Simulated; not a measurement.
# The valence band of CeO2 as photoemission sees it, part 4 of 4

What would valence photoemission of CeO2 look like, and what sets its shape?

What experiments report for this system:
- Band energy, valence band edge position from XPS valence band spectrum, before conversion to hydrogen electrode scale: 2.75 eV (XPS valence band spectrum; pure sol-gel CeO2 powder; XPS valence band edge of a sol-gel powder; depends on energy reference and Fermi level position; paper converts it to 2.61 eV versus SHE). “Investigation on the Structural and Photocatalytic Performance of Oxygen-Vacancy-Enriched SnO2-CeO2 Heterostructures”, 2023, pmc:10607804.
- Spin–orbit splitting, Ce3+ 4f 2F5/2 to 2F7/2 electronic transition: 2127 cm⁻¹ (infrared absorption; Ce3+ in reduced ceria, literature band position; literature value from the introduction; Ce3+ defects in reduced ceria, so the transition includes crystal-field effects, not pure spin-orbit splitting). Quoted in “MOF-Derived CeO2 and CeZrOx Solid Solutions: Exploring Ce Reduction through FTIR and NEXAFS Spectroscopy”, 2023, pmc:9865843.
- Band energy, valence band maximum relative to vacuum level: -8.74 eV (UPS, He I 21.2 eV; synthesised powder; UPS cutoff and edge extrapolation on powder; depends on surface condition and dipole). “Observation of Fast Low‐Temperature Oxygen Ion Conduction in CeO2/β"‐Al2O3 Heterostructure”, 2024, pmc:11425223.

DFT, PBE, plane-wave PAW, default files, scalar-relativistic (the session's first sound run).

So far, gap on the path (eV): step 2 (the base run, PBE) 1.98; step 3 (with spin–orbit coupling, PBE spin-orbit) 1.90; step 4 (with a Hubbard U, PBE+U) 2.40; step 5 (with RPBE) 2.00; step 6 (with LDA) 1.94.

In doubt: the elements are of a kind flagged for part-filled d or f shells, though by formal charges that shell is empty here, so the flag may not apply; the elements are of a kind flagged for part-filled d or f shells, though by formal charges that shell is empty here, so the flag may not apply.

### 7. Without spin

This step: DFT, PBE, plane-wave PAW, default files, scalar-relativistic.

Switching spin off shows what the exchange splitting does.

File input.yaml:

```yaml
crystal:
  lattice:
    - [0.0, 2.70365, 2.70365]
    - [2.70365, 0.0, 2.70365]
    - [2.70365, 2.70365, 0.0]
  atoms:
    - { symbol: Ce, position: [0.0, 0.0, 0.0] }
    - { symbol: O, position: [0.75, 0.75, 0.75] }
    - { symbol: O, position: [0.25, 0.25, 0.25] }
kpoints:
  mp_grid: { grid: [8, 8, 8] }
  band_path:
    path:
      - [[0.0, 0.0, 0.0], [0.5, 0.0, 0.5], [0.625, 0.25, 0.625]]
      - [[0.375, 0.375, 0.75], [0.0, 0.0, 0.0], [0.5, 0.5, 0.5], [0.5, 0.25, 0.75], [0.5, 0.0, 0.5]]
    npoints: 15
scf:
  occupations: { method: fermi_dirac, width: 0.02 }
  n_extra_bands: 10
hamiltonian:
  xc: pbe
  pseudopotentials: { kind: paw }
output:
  forces: true
  stress: true
  dos:
    projected: true
    de: 0.05
    e_range: [-36, 12]
    nscf_kmesh: { grid: [14, 14, 14] }
  fatbands: true
```

Run with:

```
dft run input.yaml --threads 2 --pin off --max-ram 4096MiB --backend cpu --events-out ev --progress --plain --runs-dir out
```

Numbers of over 12 decimals in the logs are rounded to 6 here.

Output:

```text
[...]
Crystal: 3 atoms, lattice volume = 39.526 Å³
Basis set: ecut = 420 eV, 749 PW (Γ), exchange–correlation on 54×54×54 points (8 copies of the dense FFT grid, shifted against one another)
Bands: 22, of which v1, the nominal top of the filled ones, is band 12 counted from 1 (11 counted from 0)
Symmetry: 48 space group operations
[...]
k-points: 29 of 512
[...]
SCF iter   1: F=—  HF=-7715.799824 eV  |F-HF|=—  |Δ(HF+E_count)|=         —  Δρ=4.40e-3  dr2=4.52e-3  ethr=1.77e-3  ⟨swp⟩=6.0  Hψ=3049  notcnv=0
[...]
SCF iter   8: F=-7715.803685 eV  HF=-7715.803685 eV  |F-HF|=1.55e-9  |Δ(HF+E_count)|=   8.25e-9  Δρ=3.95e-6  dr2=4.32e-9  ethr=1.49e-10  ⟨swp⟩=3.0  Hψ=1825  notcnv=0
SCF 1 converged in 8 iterations: F = -7715.803685 eV  dr2 = 4.32e-9
[...]
SCF converged after 8 iterations
Free energy (F): -7715.803685 eV
[...]
Internal energy: -7715.803685 eV  (E = F + TS)
E sigma→0 (E₀):  -7715.803685 eV
Fermi energy:    12.233320 eV
[...]
--- Stress (GPa, compression-positive) ---
        5.864055       0.000000      -0.000000
        0.000000       5.864055      -0.000000
       -0.000000       0.000000       5.864055
  P = ⅓ Tr σ = 5.8641 GPa (58.641 kbar)
--- Band table (eV; the first three rows and the last of 29) ---
  k-point 0: bands = [... 8 lower, 7.3436, 10.6193, 10.6193, 10.6193, 13.5627, 13.5627, 13.5627, 13.8154, ... 6 higher]
  k-point 1: bands = [... 8 lower, 7.7400, 10.4790, 10.5621, 10.5621, 13.5472, 13.5472, 13.5641, 13.8350, ... 6 higher]
  k-point 2: bands = [... 8 lower, 8.6747, 10.2298, 10.4571, 10.4571, 13.4957, 13.4957, 13.5675, 13.7406, ... 6 higher]
  k-point 28: bands = [... 8 lower, 10.1742, 10.1742, 10.4963, 10.5547, 13.3032, 13.4267, 13.4267, 13.6736, ... 6 higher]
```

Elapsed: 3.1 s, on 2 threads of Arm Neoverse V2, shared host; peak memory 0.31 GiB.

This step gave:

```yaml
free_energy: -7715.8037 eV
fermi_energy: 12.23 eV
pressure: 5.864 GPa
gap_on_the_k_mesh: 1.992 eV
gap_on_the_path: 1.983 eV
least_direct_gap_on_the_path: 2.071 eV
valence_top_on_path: 0.0091 eV
```

The electronic bands at the labelled points (eV, zero at the valence-band maximum; v1 is the highest filled band, c1 the lowest empty one):

```tsv
point	v4	v3	v2	v1	c1	c2	c3	c4
Γ	-3.90	-0.62	-0.62	-0.62	2.32	2.32	2.32	2.58
X	-1.19	-0.81	-0.81	-0.63	2.03	2.13	2.13	2.31
U	-1.44	-1.29	-0.77	-0.32	2.08	2.17	2.20	2.31
jump to K	-1.44	-1.29	-0.77	-0.32	2.08	2.17	2.20	2.31
Γ	-3.90	-0.62	-0.62	-0.62	2.32	2.32	2.32	2.58
L	-1.27	-1.22	-0.80	-0.80	1.99	2.18	2.18	2.33
W	-1.07	-1.07	-0.74	-0.69	2.06	2.19	2.19	2.43
X	-1.19	-0.81	-0.81	-0.63	2.03	2.13	2.13	2.31
```

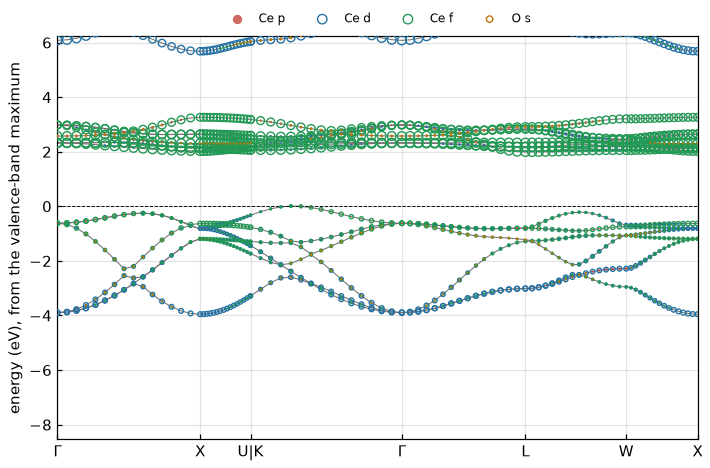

Electronic bands along the path; dots are coloured as in the legend, and their area grows with the weight.

The DOS has structure finer than the step of the table below, so its rows give means over 2.5 eV, whole bins alone (the curve runs from -33.9 to 6.61 eV). Peaks (eV: height): total -32.19: 12.7, -0.29: 5.92, 2.31: 26.5, 2.61: 16.3; O 2p -2.89: 3.27, -2.09: 3.48, -0.79: 4.36, -0.29: 4.96; Ce 5d -2.89: 1.09, 6.31: 3.54, 6.51: 3.15; Ce 5p -18.29: 1.63, -14.89: 4.39, -12.49: 1.45; Ce 4f 2.31: 25.8, 2.61: 14.4.

DOS against E, zero at the valence-band maximum; means over each step; 7 of 9 lines; values in states/eV/cell:

```tsv
E (eV)	total	O 2p	Ce 5d	Ce 5p	Ce 4f	O 2s	Ce 6p
-32.5	0.800	0.0216	0.0181	1.1e-4	1.6e-4	0.00477	0
-30.0	0	0	0	0	0	0	0
-27.5	0	0	0	0	0	0	0
-25.0	0	0	0	0	0	0	0
-22.5	0	0	0	0	0	0	0
-20.0	0.0103	2.8e-5	1.8e-4	0.00436	5.2e-5	0.00555	0
-17.5	1.45	0.0246	0.128	0.483	0.00463	0.742	0
-15.0	1.53	0.0723	0.0365	1.19	0.00383	0.225	0
-12.5	1.01	0.0263	0.0284	0.583	0.00420	0.352	0
-10.0	0	0	0	0	0	0	0
-7.5	0	0	0	0	0	0	0
-5.0	0.0281	0.0186	0.00831	0	1.0e-4	3.0e-5	9.2e-5
-2.5	2.74	2.00	0.471	0	0.121	0.0172	0.0667
0.0	2.03	1.62	0.0698	0	0.266	0.00344	0.0522
2.5	5.60	0.337	0.0389	0	5.18	0.0189	0.00752
5.0	0.263	0.0600	0.191	0	0.00383	0.00201	3.4e-4
```

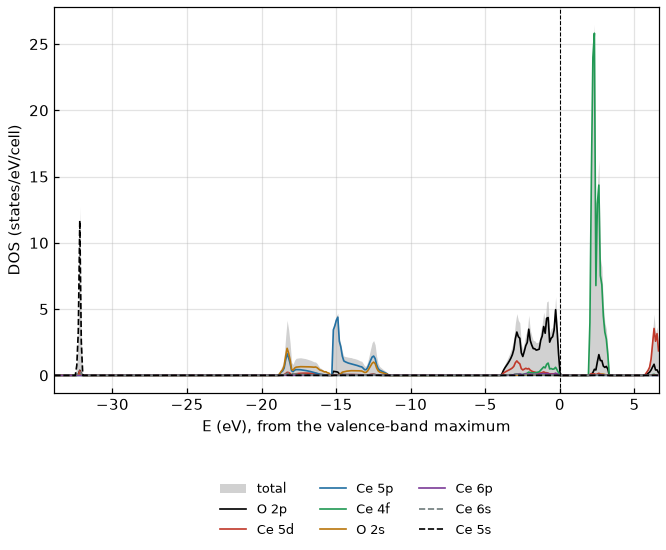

DOS against E.

Side by side:

```tsv
quantity	this run	base run	difference
gap on the k-mesh (eV)	1.9918	1.9918	-2.2e-5
```

### 8. Other settings

This step: DFT, PBE, plane-wave PAW, default files, scalar-relativistic; changed: scf.occupations.method = "methfessel_paxton", scf.occupations.width = 0.001, kpoints.mp_grid.shift = [0.5, 0.5, 0.5], basis.ecutwfc = "300 eV".

Other settings are tried.

File input.yaml:

```yaml
crystal:
  lattice:
    - [0.0, 2.70365, 2.70365]
    - [2.70365, 0.0, 2.70365]
    - [2.70365, 2.70365, 0.0]
  atoms:
    - { symbol: Ce, position: [0.0, 0.0, 0.0], spin: 1.0 }
    - { symbol: O, position: [0.75, 0.75, 0.75] }
    - { symbol: O, position: [0.25, 0.25, 0.25] }
magnetization:
  spin_polarized: true
kpoints:
  mp_grid: { grid: [8, 8, 8], shift: [0.5, 0.5, 0.5] }
scf:
  occupations: { method: methfessel_paxton, width: 0.001 }
  n_extra_bands: 10
hamiltonian:
  xc: pbe
  pseudopotentials: { kind: paw }
output:
  forces: true
  stress: true
  dos:
    projected: true
    de: 0.05
    e_range: [-36, 12]
    nscf_kmesh: { grid: [14, 14, 14] }
basis:
  ecutwfc: "300 eV"
```

Output:

```text
Warning: basis.ecutwfc = 300 eV is below the records' recommended 420 eV, and the density's cutoff is lower with it unless basis.ecutrho_ratio is high enough to keep the records' density cutoff: compare with a run at a higher cutoff
Warning: crystal.symmetry: narrowed to the stabiliser of the k-point mesh — unitary ops 48 → 12; excluded 36 operations that carry a point of the 8×8×8 mesh (shift [0.5, 0.5, 0.5]) off the mesh (the run samples exactly the mesh kpoints.mp_grid names, as under crystal.symmetry.detect: false, and its converged state has the mesh's symmetry, not the crystal's; ε∞, the Born charges and the force constants of a linear response (`dielectric:` by the response, `phonons.method: dfpt`) are averaged over those of the crystal's operations that the state keeps within a tolerance, where `mesh_tensors`, `unaveraged_element` or `gamma_mean_max_change_ev_ang2` stands beside them; [rest of the remark cut]
[...]
Crystal: 3 atoms, lattice volume = 39.526 Å³
Basis set: ecut = 300 eV, 459 PW (Γ), exchange–correlation on 48×48×48 points (8 copies of the dense FFT grid, shifted against one another)
Bands: 22, of which v1, the nominal top of the filled ones, is band 12 counted from 1 (11 counted from 0)
Symmetry: 12 space group operations
k-points: 60 of 512
[...]
Starting moments: Σ|m| = 1 μB on 1 of 3 sites
[...]
SCF iter   1: F=—  HF=-7716.413933 eV  |F-HF|=—  |Δ(HF+E_count)|=         —  Δρ=1.01e-1 (↑1.01e-1 ↓8.79e-2)  dr2=5.26e0  dr2_m=5.13e-1  M=0.000 μB ∫|m|=0.045 μB  β_m=0.30  ethr=3.10e-3  ⟨swp⟩=5.2  Hψ=10436  notcnv=0
[...]
SCF iter   7: F=—  HF=-7714.876942 eV  |F-HF|=—  |Δ(HF+E_count)|=         —  Δρ=1.22e-3 (↑1.16e-3 ↓1.22e-3)  dr2=2.51e-3  dr2_m=4.73e-7  M=0.000 μB ∫|m|=0.001 μB  β_m=0.86  ethr=1.53e-6  ⟨swp⟩=2.6  Hψ=5087  notcnv=0  defer=340
[...]
iteration 7: the input's own smearing fills from here on; a Gaussian of 0.001 eV has filled iterations ahead of it
SCF iter   8: F=—  HF=-7714.886756 eV  |F-HF|=—  |Δ(HF+E_count)|=   9.81e-3  S|Δr|=    0.00e0  Δρ=6.63e-3 (↑6.63e-3 ↓6.60e-3)  dr2=7.96e-2  dr2_m=1.24e-7  M=0.000 μB ∫|m|=0.000 μB  β_m=0.46  ethr=1.53e-6  ⟨swp⟩=3.3  Hψ=6348  notcnv=0  defer=340  recentre
[...]
SCF iter  13: F=-7714.876678 eV  HF=-7714.876678 eV  |F-HF|=1.28e-10  |Δ(HF+E_count)|=   1.24e-9  S|Δr|=    0.00e0  Δρ=4.85e-7 (↑4.85e-7 ↓2.39e-7)  dr2=1.71e-10  dr2_m=1.64e-11  M=0.000 μB ∫|m|=0.000 μB  ethr=1.65e-12  ⟨swp⟩=1.0  Hψ=6792  notcnv=0
SCF 1 converged in 13 iterations: F = -7714.876678 eV  dr2 = 1.71e-10
[...]
this state was not tested for a lower state beside it, because cold or Methfessel-Paxton smearing, or corrected tetrahedra, fill the levels in a way that the test cannot read (fill_not_monotonic; see scf.lower_state_search)
[...]
SCF converged after 13 iterations
Magnetization: 0.0000 μB (12.0000 up, 12.0000 down)
Absolute magnetization: 0.0000 μB (∫|ρ↑−ρ↓|, with the PAW one-centre terms)
[...]
Per-site moments (μB) at R_I (Å): [(1.1866528757125974e-6, 0.965840), (-9.617440874424028e-7, 0.965840), (-9.617440875159474e-7, 0.965840)]
Free energy (F): -7714.876678 eV
[...]
Internal energy: -7714.876678 eV  (E = F + TS)
E sigma→0 (E₀):  -7714.876678 eV
Fermi energy:    12.244028 eV
Step filling:    the computed levels leave a gap of 2.0295 eV = 2029.5 smearing widths at the electron count; against every level under it full and every level over it empty, smearing changes F+E_penalty+E_count by +0.00e0 meV and its σ→0 estimate by +0.00e0 meV
[...]
--- Forces (eV/Å), atoms counted from 1 ---
  atom   1  Ce    -0.00000000     0.00000000    -0.00000000
  atom   2  O      0.00037521     0.00037521     0.00037521
  atom   3  O     -0.00037521    -0.00037521    -0.00037521
  max |Σ_I F_I| component: 1.85e-17 eV/Å
--- Stress (GPa, compression-positive) ---
        4.604128      -0.000436      -0.000436
       -0.000436       4.604128      -0.000436
       -0.000436      -0.000436       4.604128
  P = ⅓ Tr σ = 4.6041 GPa (46.041 kbar)
--- Band table (eV; the first three rows and the last of 120) ---
  k-point 0 ↑: bands = [... 8 lower, 7.4490, 10.5487, 10.5714, 10.5714, 13.5768, 13.5768, 13.5865, 13.8497, ... 6 higher]
  k-point 1 ↑: bands = [... 8 lower, 7.9206, 10.3176, 10.4103, 10.7095, 13.5427, 13.5648, 13.5902, 13.8775, ... 6 higher]
  k-point 2 ↑: bands = [... 8 lower, 8.8708, 10.0384, 10.2748, 10.7195, 13.4787, 13.5206, 13.5899, 13.7235, ... 6 higher]
  k-point 59 ↓: bands = [... 8 lower, 9.5028, 10.0360, 10.3383, 10.8827, 13.2746, 13.4479, 13.4724, 13.5942, ... 6 higher]
```

Wall time 8.4 s (2 threads); peak memory 0.37 GiB.

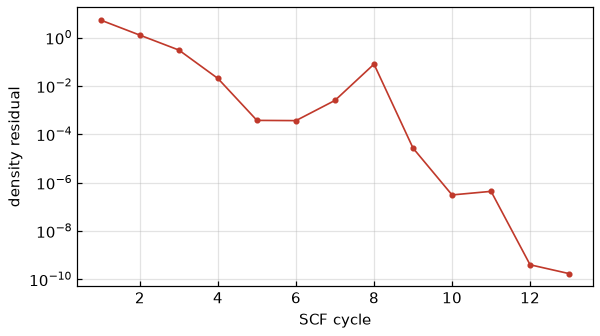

Residual by cycle in this run.

The run finished with changed settings (scf.occupations.method = "methfessel_paxton", scf.occupations.width = 0.001, kpoints.mp_grid.shift = [0.5, 0.5, 0.5] and basis.ecutwfc = "300 eV"); it serves as a test.

The two runs compared:

```tsv
quantity	this run	sound run	difference
free energy (eV)	-7714.9	-7715.8	0.927
energy at zero smearing (eV)	-7714.9	-7715.8	0.927
Fermi energy (eV)	12.244	12.233	0.0107
absolute magnetization (μB)	3.981e-6	1.796e-6	2.2e-6
symmetry operations	12	48	-36
pressure (GPa)	4.6041	5.8638	-1.26
gap on the k-mesh (eV)	2.0295	1.9918	0.0376
share of occupied states in no projected shell (of the occupied states in the window)	0.0014	0.0017	-3.0e-4
```

The two runs differ clearly in the pressure: 4.60 GPa against 5.86 GPa.

### 9. Another try

In this try the input is made faulty on purpose, to show what that does.

This step: DFT, PBE, plane-wave PAW, default files, scalar-relativistic; changed: ecutwfc = 0.3, scf.max_iter = 60.

input.yaml, the sections that differ from step 8:

```yaml
kpoints:
  mp_grid: { grid: [8, 8, 8] }
scf:
  occupations: { method: fermi_dirac, width: 0.02 }
  n_extra_bands: 10
  max_iter: 60
ecutwfc: 0.3
# crystal, magnetization, hamiltonian, output: as in step 8
# basis: removed
```

Output:

```text
Error: YAML parse error: error: line 29 column 1: unknown field `ecutwfc`, expected one of crystal, accuracy, basis, kpoints, hamiltonian, magnetization, projection, total_charge, correlation, batch, efield, external_charges, scf, relax, neb, saddle, md, ramp, phonons, dielectric, real_time, elastic, magnetic_configurations, gw, evaluate, workflow, output, checkpoint, execution
  --> <input>:29:1
   |
27 |     e_range: [-36, 12]
28 |     nscf_kmesh: { grid: [14, 14, 14] }
29 | ecutwfc: 0.3
   | ^ unknown field `ecutwfc`, expected one of crystal, accuracy, basis, kpoints, hamiltonian, magnetization, projection, total_charge, correlation, batch, efield, external_charges, scf, relax, neb, saddle, md, ramp, phonons, dielectric, real_time, elastic, magnetic_configurations, gw, evaluate, workflow, output, checkpoint, execution
```

Wall time 0.02 s (2 threads); peak memory 0.022 GiB.

The input was rejected at the start.

The program's message: “Error: YAML parse error: error: line 29 column 1: unknown field `ecutwfc`, expected one of crystal, accuracy, basis, kpoints, hamiltonian, magnetization, projection, total_charge, correlation, batch, …”

The change that led to it: ecutwfc = 0.3.

### 10. What came out

```
least gap on the mesh and the path                           : 1.98 eV
strongest listed peak within 13 eV of the zero, at 1486.7 eV : 12.5 eV binding, mostly Ce 5p
strongest listed peak within 13 eV of the zero, at 21.2 eV   : 0.9 eV binding, mostly O 2p
Ce 4f centre of the filled part                              : -1.55 eV (1.0 states an atom)
PBE (6.7 s on 2 threads)                                     : gap 1.98 eV, highest Al Kα peak within 13 eV at 12.5 eV (Ce 5p)
spin–orbit (77 s on 2 threads)                               : gap 1.90 eV, highest Al Kα peak within 13 eV at 12.3 eV (Ce 5p)
+U (28 s on 2 threads)                                       : gap 2.40 eV, highest Al Kα peak within 13 eV at 0.8 eV (Ce 4f)
RPBE (6.8 s on 2 threads)                                    : gap 2.00 eV, highest Al Kα peak within 13 eV at 12.6 eV (Ce 5p)
LDA (6.6 s on 2 threads)                                     : gap 1.94 eV, highest Al Kα peak within 13 eV at 12.4 eV (Ce 5p)
without spin (3.1 s on 2 threads)                            : gap 1.98 eV, highest Al Kα peak within 13 eV at 12.5 eV (Ce 5p)
```

What this shows: CeO2 is an insulator or semiconductor at the base level (gap 1.98 eV), and its valence spectrum changes with photon energy as the shells' cross sections do. At 21.2 eV the valence spectrum has its highest listed peaks within 10.5 eV at 0.3 eV (O 2p), 0.9 eV (O 2p), 1.1 eV (O 2p), 2.1 eV (O 2p) and 2.9 eV (O 2p). At 1486.7 eV the valence spectrum has its highest listed peaks within 13 eV at 0.3 eV (Ce 4f), 0.8 eV (Ce 4f), 1.1 eV (Ce 4f), 2.9 eV (Ce 5d) and 12.5 eV (Ce 5p), and the deeper Ce 5s line at 32.2 eV is higher still. The shell named is the one with most of the intensity, cross sections included, not always the one with most states there. With spin-orbit coupling on, the gap on the path moves from 1.98 to 1.90 eV. With Hubbard U added, the gap on the path moves from 1.98 to 2.40 eV. With RPBE, the gap on the path stays within 0.02 eV. With LDA, the gap on the path moves from 1.98 to 1.94 eV. No difference from the measured values is worked out, since they weren't matched one to one with these outputs. At 21.2 eV the area is led by O 2p (83 %), at 5950 eV by Ce 5p (60 %), a shell that the model's window at 21.2 eV leaves out. Kohn–Sham levels aren't quasiparticle energies, so peak positions are approximate. Each run has its own recipe for the spectra (widths, photon energies, in some runs the light), so peak heights and places can differ between runs for that reason too. Semilocal Kohn–Sham gaps are too small as a rule. Band theory can't give the multiplets or the screened and unscreened peaks that open f shells show in photoemission, so the f part is a rough guide.

[Logs are printed without paths, hosts, clocks, repeated set-up lines and the standing remarks that a program may print on its own settings, such as how far it seeks lower states.]

[Hosts, paths, dates, database ids (printed as entryN), source tags and the programs' standing remarks are cut or masked in the printed files.]

[Maps of the electrostatic potential energy from the program leave out the sawtooth potential of an applied field or a dipole correction, so their vacuum need not be flat; work functions include it.]

[Peak lists hold at most the 14 tallest peaks of each spectrum; further lines can be left out.]
